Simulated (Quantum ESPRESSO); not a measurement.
# LaGaO₃: infrared lines

LaGaO₃ in the cubic space group Pm3̄m, with a = 3.834 Å. Zone-centre modes computed with LDA in Quantum ESPRESSO (a plane-wave cutoff of 748 eV and 8 × 8 × 8 k-points), at the computed lattice constants. Each line is drawn with a width of 6 cm⁻¹, chosen for the plot; the lines are those of transverse modes, and the longitudinal ones of polar modes lie higher.

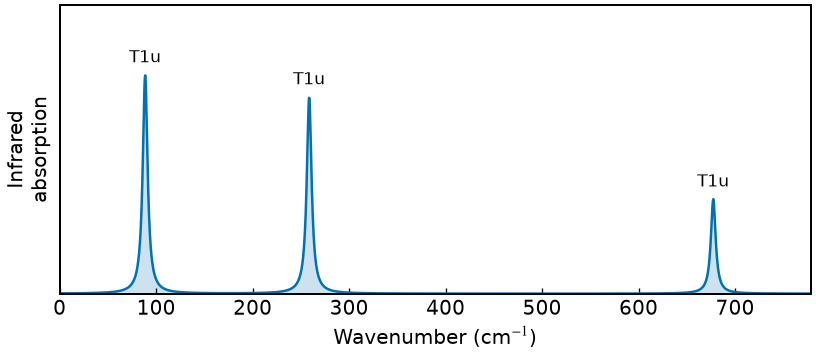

Of the 15 modes at the zone centre three are acoustic. The other 12 lie at four frequencies. The strongest infrared line is the T1u one at 88.6 cm⁻¹.

| frequency (cm⁻¹) | modes | symmetry | infrared (strongest = 100) |
| --- | --- | --- | --- |
| 88.6 | 3 | T1u | 100 |
| 185.6 | 3 | T2u | 0 |
| 258.6 | 3 | T1u | 90 |
| 677.4 | 3 | T1u | 43 |

The run says nothing on whether this crystal structure is the stable one.

Wall times in the study that this comes from, which may hold more runs than are used here (LDA, LaGaO3, 5 atoms, k-mesh 8×8×8, cutoff 55 Ry), on shared hosts:

| program | run | hardware | wall time |
| --- | --- | --- | --- |
| Quantum ESPRESSO's pw.x | SCF | 4 MPI ranks of Arm Neoverse V1 | 28 s |
| Quantum ESPRESSO's ph.x | phonons by linear response | 4 MPI ranks of Arm Neoverse V1 | 22 min |
| Quantum ESPRESSO's dynmat.x | zone-centre modes, IR and Raman | 1 thread of Arm Neoverse V1 | 0.45 s |

Each time is that of one step. Some steps read the files of earlier runs, which need not all be listed here.

[This study's Quantum ESPRESSO runs used version 7.5.]
